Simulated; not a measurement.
# Sb_Li (site 1) in Li5SbO5 (C2/m), charge +3, part 2 of 3

How does the lattice of Li5SbO5 (C2/m) respond to Sb_Li (site 1) at charge +3, and which states lie at the filling edge? The model is a cell of 88 host atoms with 1 Li taken out and 1 Sb put in.

Plane-wave PAW DFT, PBEsol; relaxation and single points of a defect supercell at fixed charge in a uniform background.

So far. Step 2 (Geometry, PBEsol): After 80 cycles the residual stands at 0.0061, against 0.77 at cycle 41 and a least value of 0.0028. The cap of 80 cycles in the input ended the loop.

### 3. Relaxing the atoms

Level of this step: plane-wave PAW DFT, PBEsol; relaxation of all atoms of a defect supercell at fixed charge in a uniform background.

Each atom starts 0.05 Å or so off its site in a random direction: a symmetric start keeps its symmetry, and would miss off-centre moves and Jahn–Teller distortions. Forces are taken at one point at (¼, ¼, ¼). The cell holds 3 electrons fewer than the neutral one, with a uniform background that keeps it neutral on the whole. The electron count is odd, so at least one spin is unpaired; this run locks the moment at 1 μB.

The mend: a small smearing, so that levels that cross can share an electron.

qp3_M1.relax_smeared/input.yaml

```yaml
crystal:
  lattice:
    - [9.67252098, -4.02857631, -0.00426999]
    - [9.67252098, 4.02857631, -0.00426999]
    - [-3.76185093, 0.0, 10.97365032]
  atoms:
    - { symbol: Li, position: [0.14416166, 0.14416166, 0.32854629] }
    - { symbol: Li, position: [0.0, 0.0, 0.25] }
    - { symbol: Li, position: [0.34427385, 0.34427385, 0.43001391] }
    - { symbol: Li, position: [0.15572615, 0.15572615, 0.06998609] }
    - { symbol: Li, position: [0.35583834, 0.35583834, 0.17145371] }
    - { symbol: Sb, position: [0.0, 0.0, 0.0] }
    - { symbol: O, position: [0.07251339, 0.07251339, 0.41288109] }
    - { symbol: O, position: [0.25, 0.25, 0.0] }
    - { symbol: O, position: [0.42104472, 0.42104472, 0.34073076] }
    - { symbol: O, position: [0.07895528, 0.07895528, 0.15926924] }
    - { symbol: O, position: [0.42748661, 0.42748661, 0.08711891] }
    - { symbol: Li, position: [0.14416166, 0.14416166, 0.82854629] }
    - { symbol: Li, position: [0.0, 0.0, 0.75] }
    - { symbol: Li, position: [0.34427385, 0.34427385, 0.93001391] }
    - { symbol: Li, position: [0.15572615, 0.15572615, 0.56998609] }
    - { symbol: Li, position: [0.35583834, 0.35583834, 0.67145371] }
    - { symbol: Sb, position: [0.0, 0.0, 0.5] }
    - { symbol: O, position: [0.07251339, 0.07251339, 0.91288109] }
    - { symbol: O, position: [0.25, 0.25, 0.5] }
    - { symbol: O, position: [0.42104472, 0.42104472, 0.84073076] }
    - { symbol: O, position: [0.07895528, 0.07895528, 0.65926924] }
    - { symbol: O, position: [0.42748661, 0.42748661, 0.58711891] }
    - { symbol: Li, position: [0.14416166, 0.64416166, 0.32854629] }
    - { symbol: Li, position: [0.0, 0.5, 0.25] }
    - { symbol: Li, position: [0.34427385, 0.84427385, 0.43001391] }
    - { symbol: Li, position: [0.15572615, 0.65572615, 0.06998609] }
    - { symbol: Li, position: [0.35583834, 0.85583834, 0.17145371] }
    - { symbol: Sb, position: [0.0, 0.5, 0.0] }
    - { symbol: O, position: [0.07251339, 0.57251339, 0.41288109] }
    - { symbol: O, position: [0.25, 0.75, 0.0] }
    - { symbol: O, position: [0.42104472, 0.92104472, 0.34073076] }
    - { symbol: O, position: [0.07895528, 0.57895528, 0.15926924] }
    - { symbol: O, position: [0.42748661, 0.92748661, 0.08711891] }
    - { symbol: Li, position: [0.14416166, 0.64416166, 0.82854629] }
    - { symbol: Li, position: [0.0, 0.5, 0.75] }
    - { symbol: Li, position: [0.34427385, 0.84427385, 0.93001391] }
    - { symbol: Li, position: [0.15572615, 0.65572615, 0.56998609] }
    - { symbol: Li, position: [0.35583834, 0.85583834, 0.67145371] }
    - { symbol: Sb, position: [0.0, 0.5, 0.5] }
    - { symbol: O, position: [0.07251339, 0.57251339, 0.91288109] }
    - { symbol: O, position: [0.25, 0.75, 0.5] }
    - { symbol: O, position: [0.42104472, 0.92104472, 0.84073076] }
    - { symbol: O, position: [0.07895528, 0.57895528, 0.65926924] }
    - { symbol: O, position: [0.42748661, 0.92748661, 0.58711891] }
    - { symbol: Li, position: [0.64416166, 0.14416166, 0.32854629] }
    - { symbol: Li, position: [0.5, 0.0, 0.25] }
    - { symbol: Li, position: [0.84427385, 0.34427385, 0.43001391] }
    - { symbol: Li, position: [0.65572615, 0.15572615, 0.06998609] }
    - { symbol: Li, position: [0.85583834, 0.35583834, 0.17145371] }
    - { symbol: Sb, position: [0.5, 0.0, 0.0] }
    - { symbol: O, position: [0.57251339, 0.07251339, 0.41288109] }
    - { symbol: O, position: [0.75, 0.25, 0.0] }
    - { symbol: O, position: [0.92104472, 0.42104472, 0.34073076] }
    - { symbol: O, position: [0.57895528, 0.07895528, 0.15926924] }
    - { symbol: O, position: [0.92748661, 0.42748661, 0.08711891] }
    - { symbol: Li, position: [0.64416166, 0.14416166, 0.82854629] }
    - { symbol: Li, position: [0.5, 0.0, 0.75] }
    - { symbol: Li, position: [0.84427385, 0.34427385, 0.93001391] }
    - { symbol: Li, position: [0.65572615, 0.15572615, 0.56998609] }
    - { symbol: Li, position: [0.85583834, 0.35583834, 0.67145371] }
    - { symbol: Sb, position: [0.5, 0.0, 0.5] }
    - { symbol: O, position: [0.57251339, 0.07251339, 0.91288109] }
    - { symbol: O, position: [0.75, 0.25, 0.5] }
    - { symbol: O, position: [0.92104472, 0.42104472, 0.84073076] }
    - { symbol: O, position: [0.57895528, 0.07895528, 0.65926924] }
    - { symbol: O, position: [0.92748661, 0.42748661, 0.58711891] }
    - { symbol: Li, position: [0.64416166, 0.64416166, 0.32854629] }
    - { symbol: Li, position: [0.5, 0.5, 0.25] }
    - { symbol: Li, position: [0.84427385, 0.84427385, 0.43001391] }
    - { symbol: Li, position: [0.65572615, 0.65572615, 0.06998609] }
    - { symbol: Li, position: [0.85583834, 0.85583834, 0.17145371] }
    - { symbol: Sb, position: [0.5, 0.5, 0.0] }
    - { symbol: O, position: [0.57251339, 0.57251339, 0.41288109] }
    - { symbol: O, position: [0.75, 0.75, 0.0] }
    - { symbol: O, position: [0.92104472, 0.92104472, 0.34073076] }
    - { symbol: O, position: [0.57895528, 0.57895528, 0.15926924] }
    - { symbol: O, position: [0.92748661, 0.92748661, 0.08711891] }
    - { symbol: Li, position: [0.64416166, 0.64416166, 0.82854629] }
    - { symbol: Li, position: [0.5, 0.5, 0.75] }
    - { symbol: Li, position: [0.84427385, 0.84427385, 0.93001391] }
    - { symbol: Sb, position: [0.65572615, 0.65572615, 0.56998609] }
    - { symbol: Li, position: [0.85583834, 0.85583834, 0.67145371] }
    - { symbol: Sb, position: [0.5, 0.5, 0.5] }
    - { symbol: O, position: [0.57251339, 0.57251339, 0.91288109] }
    - { symbol: O, position: [0.75, 0.75, 0.5] }
    - { symbol: O, position: [0.92104472, 0.92104472, 0.84073076] }
    - { symbol: O, position: [0.57895528, 0.57895528, 0.65926924] }
    - { symbol: O, position: [0.92748661, 0.92748661, 0.58711891] }
  host:
    repeats: [2, 2, 2]
    atoms:
      - { symbol: Li, position: [0.28832333, 0.28832333, 0.65709259] }
      - { symbol: Li, position: [0.0, 0.0, 0.5] }
      # ... 9 more atoms of the perfect host
total_charge: 3
basis:
  ecutwfc: 420
  xc_grid: 2
hamiltonian:
  xc: pbesol
kpoints:
  mp_grid: { grid: [1, 1, 1], shift: [0.25, 0.25, 0.25] }
magnetization:
  spin_polarized: true
  initial_magnetization: 1
  spin_locking: { lock_magnetization: hard }
scf:
  occupations: { method: fermi_dirac, width: 0.01 }
  max_iter: 80
output:
  forces: true
  charged_corrections:
    epsilon: [3.28, 3.42, 3.24]
    static_epsilon: [[14.06, 0.0, 0.71], [0.0, 11.71, 0.0], [0.71, 0.0, 10.3]]
    defect_position: [0.655726, 0.655726, 0.569986]
relax:
  f_tol: 0.02
  max_steps: 80
  random_displacement: { amplitude: 0.05, seed: 3039 }
checkpoint:
  write: "../qp3_M1.relax_smeared.run"
  compress: false
  write_wavefunctions: true
  write_every: 100000
```

Started as:

```
dft run input.yaml --threads 4 --pin off --max-ram 7536MiB --backend cpu --events-out ev --progress --plain --runs-dir out
```

Numbers of over 12 decimals in the logs are rounded to 6 here.

The log of the run:

```text
[...]
Crystal: 88 atoms, lattice volume = 855.080 Å³
Basis set: ecut = 420 eV, 16739 PW (Γ), exchange–correlation on 144×144×160 points (8 copies of the dense FFT grid, shifted against one another)
Bands: 333, of which v1, the nominal top of the filled ones, is band 245 counted from 1 (244 counted from 0)
Symmetry: 1 space group operations
k-points: 1
[...]
Starting moments: Σ|m| = 1 μB on 88 of 88 sites
[...]
SCF iter   1: F=—  HF=-88123.945171 eV  |F-HF|=—  |Δ(HF+E_count)|=         —  Δρ=4.42e-2 (↑4.23e-2 ↓4.42e-2)  dr2=6.84e1  dr2_m=1.63e-1  M=1.000 μB ∫|m|=1.043 μB  β_m=0.30  ethr=3.10e-3  ⟨swp⟩=5.0  Hψ=2612  notcnv=0  defer=113
[...]
SCF iter  22: F=-88102.637053 eV  HF=-88102.637053 eV  |F-HF|=1.26e-7  |Δ(HF+E_count)|=   1.73e-7  Δρ=3.57e-6 (↑1.25e-6 ↓3.57e-6)  dr2=2.03e-7  dr2_m=2.27e-8  M=1.000 μB ∫|m|=1.102 μB  ethr=2.65e-10  ⟨swp⟩=2.0  Hψ=1150  notcnv=0
SCF 1 converged in 22 iterations: F = -88102.637053 eV  dr2 = 2.03e-7
[...]
relax step   1: F+E_penalty+E_count = -88102.63705286 eV  Δ(F+E_penalty+E_count) = +0.000e0 eV  max|allowed force component| = 6.668e0 eV/Å  Δτ_max = 0.0000 Å  (22 SCF iters, dr2 threshold 1.00e-5 eV, accepted)
[... the SCF cycles and remarks between the steps are left out from here to the last step ...]
relax step   2: F+E_penalty+E_count = -88105.93509318 eV  Δ(F+E_penalty+E_count) = -3.298e0 eV  max|allowed force component| = 1.284e0 eV/Å  Δτ_max = 0.1948 Å  (12 SCF iters, dr2 threshold 1.00e-4 eV, accepted)
relax step   3: F+E_penalty+E_count = -88106.96279759 eV  Δ(F+E_penalty+E_count) = -1.028e0 eV  max|allowed force component| = 6.753e-1 eV/Å  Δτ_max = 0.2000 Å  (8 SCF iters, dr2 threshold 1.00e-4 eV, accepted)
relax step   4: F+E_penalty+E_count = -88107.22619297 eV  Δ(F+E_penalty+E_count) = -2.634e-1 eV  max|allowed force component| = 3.333e-1 eV/Å  Δτ_max = 0.0563 Å  (6 SCF iters, dr2 threshold 2.85e-5 eV, accepted)
relax step   5: F+E_penalty+E_count = -88107.27766730 eV  Δ(F+E_penalty+E_count) = -5.147e-2 eV  max|allowed force component| = 3.582e-1 eV/Å  Δτ_max = 0.2000 Å  (7 SCF iters, dr2 threshold 2.71e-5 eV, accepted)
relax step   6: F+E_penalty+E_count = -88107.30454367 eV  Δ(F+E_penalty+E_count) = -2.688e-2 eV  max|allowed force component| = 8.933e-2 eV/Å  Δτ_max = 0.0377 Å  (5 SCF iters, dr2 threshold 3.13e-5 eV, accepted)
relax step   7: F+E_penalty+E_count = -88107.30312287 eV  Δ(F+E_penalty+E_count) = +1.421e-3 eV  max|allowed force component| = 1.665e-1 eV/Å  Δτ_max = 0.1210 Å  (9 SCF iters, dr2 threshold 4.99e-7 eV, rejected (line search))
relax step   8: F+E_penalty+E_count = -88107.30993886 eV  Δ(F+E_penalty+E_count) = -5.395e-3 eV  max|allowed force component| = 3.805e-2 eV/Å  Δτ_max = 0.0590 Å  (9 SCF iters, accepted)
relax step   9: F+E_penalty+E_count = -88107.31109788 eV  Δ(F+E_penalty+E_count) = -1.159e-3 eV  max|allowed force component| = 4.812e-2 eV/Å  Δτ_max = 0.0292 Å  (8 SCF iters, accepted)
relax step  10: F+E_penalty+E_count = -88107.31343331 eV  Δ(F+E_penalty+E_count) = -2.335e-3 eV  max|allowed force component| = 9.632e-3 eV/Å  Δτ_max = 0.0441 Å  (7 SCF iters, dr2 threshold 4.20e-7 eV, accepted)
relax step  11: F+E_penalty+E_count = -88107.31343340 eV  Δ(F+E_penalty+E_count) = -8.637e-8 eV  max|allowed force component| = 9.603e-3 eV/Å  Δτ_max = 0.0000 Å  (2 SCF iters, accepted)
relax step  12: F+E_penalty+E_count = -88107.31368312 eV  Δ(F+E_penalty+E_count) = -2.497e-4 eV  max|allowed force component| = 2.800e-2 eV/Å  Δτ_max = 0.0593 Å  (9 SCF iters, accepted)
relax step  13: F+E_penalty+E_count = -88107.31234862 eV  Δ(F+E_penalty+E_count) = +1.335e-3 eV  max|allowed force component| = 6.318e-2 eV/Å  Δτ_max = 0.0188 Å  (6 SCF iters, dr2 threshold 7.79e-7 eV, rejected (line search))
SCF iter   1: F=—  HF=-88107.315156 eV  |F-HF|=—  |Δ(HF+E_count)|=         —  Δρ=3.33e-4 (↑3.09e-4 ↓3.33e-4)  dr2=2.07e-3  dr2_m=1.25e-5  M=1.000 μB ∫|m|=1.091 μB  β_m=0.30  ethr=4.17e-6  ⟨swp⟩=5.0  Hψ=1677  notcnv=0  defer=167
[...]
SCF iter   7: F=-88107.314231 eV  HF=-88107.314231 eV  |F-HF|=1.46e-10  |Δ(HF+E_count)|=   1.45e-7  Δρ=1.39e-6 (↑1.34e-6 ↓1.39e-6)  dr2=5.43e-8  dr2_m=1.05e-10  M=1.000 μB ∫|m|=1.091 μB  ethr=2.04e-11  ⟨swp⟩=3.0  Hψ=1634  notcnv=0
SCF 14 converged in 7 iterations: F = -88107.314231 eV  dr2 = 5.43e-8
relax step  14: F+E_penalty+E_count = -88107.31423071 eV  Δ(F+E_penalty+E_count) = -5.476e-4 eV  max|allowed force component| = 8.741e-3 eV/Å  Δτ_max = 0.0094 Å  (7 SCF iters, accepted)
NSCF: frozen V_eff on 1 k-points
the band table was solved once a step of the walk had ended and its energy, with any forces and stress, was formed, with the checks that follow a solve (2709 applications of the Hamiltonian). They found nothing against the state; [...]
SCF converged after 7 iterations
Stability checked in part: among states of this total moment the steps that led to this state did not find it unstable. No probe was made; neither looks for a lower state of another moment (fixed_total_moment; see scf.lower_state_search)
Magnetization: 1.0000 μB (245.0000 up, 244.0000 down)
Absolute magnetization: 1.0947 μB (∫|ρ↑−ρ↓|, with the PAW one-centre terms)
[...]
Per-site moments (μB) at R_I (Å): [(-2.8379254535009095e-5, 0.768849), (8.36732497707184e-5, 0.794549), (0.000269815, 0.836086), [... 85 left out ...]
Free energy (F): -88107.314231 eV
[...]
Internal energy: -88107.314231 eV  (E = F + TS)
E sigma→0 (E₀):  -88107.314231 eV
Fermi energy:    5.988409 (↑ 7.152795, ↓ 5.910662) eV
[...]
--- Forces (eV/Å), atoms counted from 1 ---
  atom   1  Li     0.00019006    -0.00070439     0.00143799
  atom   2  Li    -0.00009099     0.00024312    -0.00015746
  [... 22 atoms left out ...]
  atom  25  Li     0.00100941     0.00057797    -0.00144080
  [... 12 atoms left out ...]
  atom  38  Li     0.00281348     0.00038385     0.00461973
  [... 5 atoms left out ...]
  atom  44  O      0.00004140     0.00053820     0.00013010
  [... 2 atoms left out ...]
  atom  47  Li     0.00157821    -0.00096688     0.00001657
  [... 12 atoms left out ...]
  atom  60  Li     0.00057742    -0.00043412     0.00126215
  [... 5 atoms left out ...]
  atom  66  O      0.00077436     0.00214461     0.00059461
  [... 6 atoms left out ...]
  atom  73  O     -0.00122819    -0.00055495    -0.00421296
  [... 7 atoms left out ...]
  atom  81  Sb     0.00055522    -0.00372403     0.00515631
  [... 3 atoms left out ...]
  atom  85  O     -0.00389646     0.00212021    -0.00145823
  [... 1 atom left out ...]
  atom  87  O     -0.00420254     0.00050459    -0.00308357
  [... 1 atom left out ...]
  max |Σ_I F_I| component: 5.56e-5 eV/Å
--- Charged-cell corrections in eV (Makov–Payne, q = +3.000 e, ε = [[14.060, 0.000, 0.710], [0.000, 11.710, 0.000], [0.710, 0.000, 10.300]]) ---
  F (periodic)     = -88107.314231  (uncorrected; the corrections below are reported, never added to it)
  E_corr1          = +1.567127  (monopole, q²α_M/2ε̄L, of the cell on which ε is isotropic)
  F Makov-Payne    = -88105.747103  (F + E_corr1; no measured alignment; for a localised charge, not one spread in a band: unchecked)
  no potential alignment in this run, which stands beside a crystal: run the host's input off dft write-host-input, and read the two finished runs by dft place-levels (neither reads a slab, a wire or a sheet, whose cell leaves a vacuum)
--- Band table (eV) ---
[...]
--- Relaxed structure (14 steps of the walk, 12 accepted, 0 SCFs on fresh bases) ---
  F+E_penalty+E_count = -88107.31423071 eV   max|allowed force component| = 8.741e-3 eV/Å
  atoms:
    - { symbol: Li, position: [0.140646, 0.139985, 0.320575] }
    - { symbol: Li, position: [0.002292, -0.005576, 0.246138] }
    [... 22 atoms left out ...]
    - { symbol: Li, position: [0.332793, 0.854916, 0.424103] }
    [... 12 atoms left out ...]
    - { symbol: Li, position: [0.323001, 0.871641, 0.682111] }
    [... 5 atoms left out ...]
    - { symbol: O, position: [0.424256, 0.925848, 0.586474] }
    [... 2 atoms left out ...]
    - { symbol: Li, position: [0.853516, 0.328233, 0.421818] }
    [... 12 atoms left out ...]
    - { symbol: Li, position: [0.869032, 0.333948, 0.686482] }
    [... 5 atoms left out ...]
    - { symbol: O, position: [0.924252, 0.425357, 0.585292] }
    [... 6 atoms left out ...]
    - { symbol: O, position: [0.581711, 0.589884, 0.439395] }
    [... 7 atoms left out ...]
    - { symbol: Sb, position: [0.666349, 0.667249, 0.603486] }
    [... 3 atoms left out ...]
    - { symbol: O, position: [0.738532, 0.738714, 0.498277] }
    [... 1 atom left out ...]
    - { symbol: O, position: [0.592549, 0.565573, 0.663520] }
    [... 1 atom left out ...]
```

Elapsed: 8.1 min, on 4 threads of Arm Neoverse V1, shared host; peak memory 3.3 GiB.

Relaxation path:

```tsv
step	energy less that of the first step (eV)	largest force component (eV/Å)
1	0.0000	6.6678
2	-3.2980	1.2841
3	-4.3257	0.6753
4	-4.5891	0.3333
5	-4.6406	0.3582
6	-4.6675	0.0893
7	-4.6661	0.1665
8	-4.6729	0.0381
9	-4.6740	0.0481
10	-4.6764	0.0096
11	-4.6764	0.0096
12	-4.6766	0.0280
13	-4.6753	0.0632
14	-4.6772	0.0087
```

Relaxation steps 7, 13 were tried and not accepted.

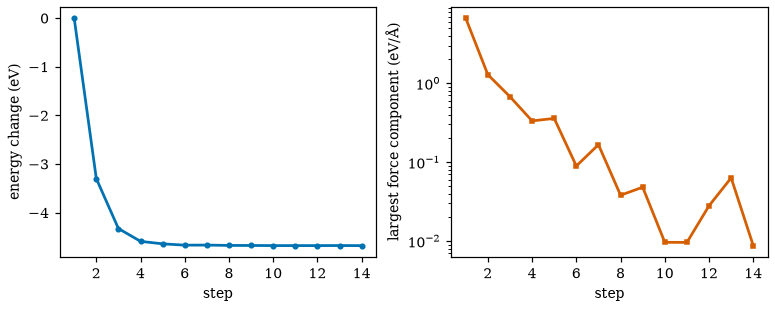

Energy and largest force along the relaxation.

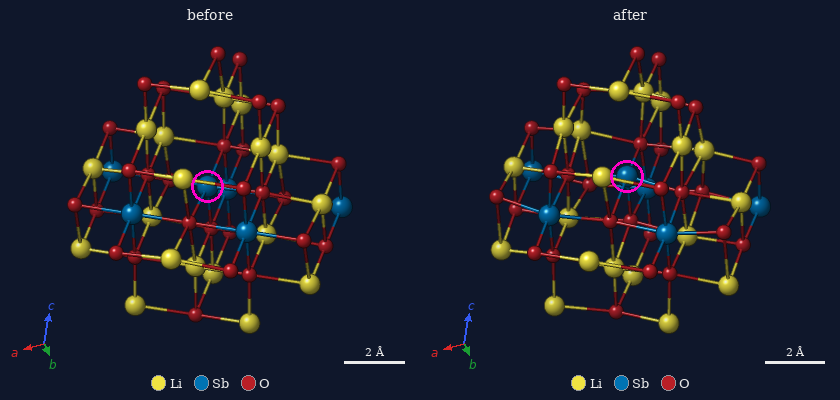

Before and after: the atoms that start within 5 Å of the centre. Sb81, which moves most, is ringed if it is among them.

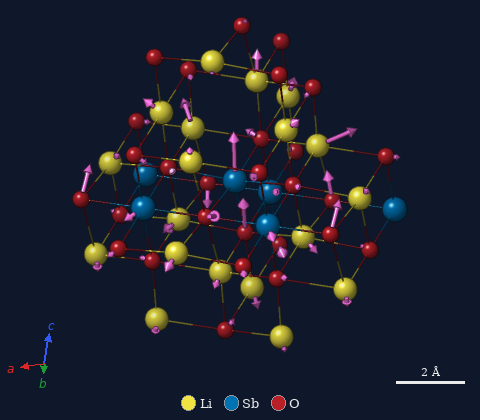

Displacements in the relaxation from the typed sites near the centre, exaggerated, the mean shift taken out; the longest in the cell stands for 0.37 Å.

The atoms that moved most (Å, from the sites as typed, ahead of the random displacement, the mean shift of all atoms taken out):

```tsv
atom	dx	dy	dz	length
Sb81	0.090	0.004	0.361	0.372
O73	0.159	0.033	0.284	0.327
Li38	-0.203	0.197	0.110	0.304
O19	-0.122	0.001	0.231	0.261
Li60	-0.139	-0.141	0.158	0.253
O41	0.062	-0.030	0.218	0.228
O85	-0.212	0.001	-0.025	0.214
Li78	0.019	-0.002	0.202	0.203
```

The largest force component ends at 0.0087 eV/Å, within the tolerance of 0.02 eV/Å. The energy fell by 4.68 eV, counted from the randomly displaced start.

Neighbours of Sb81 at the end:

```tsv
atom	distance (Å)
O73	2.035
O66	2.036
O87	2.036
O44	2.038
O85	2.126
Li60	2.824
Li38	2.882
Li57	2.905
Li35	2.918
Li78	2.963
```

(Continued in part 3 of 3.)

[Logs are printed without paths, hosts, clocks, repeated set-up lines and the standing remarks that a program may print on its own settings, such as how far it seeks lower states.]

[Hosts, paths, dates, database ids (printed as entryN), source tags and the programs' standing remarks are cut or masked in the printed files.]

[A defect's name tells the site on which it was built; relaxed atoms can leave that site.]

[For some hosts the program warned that the k-mesh of the response run may be too coarse for force constants and the static dielectric constant; such warnings are not shown here.]
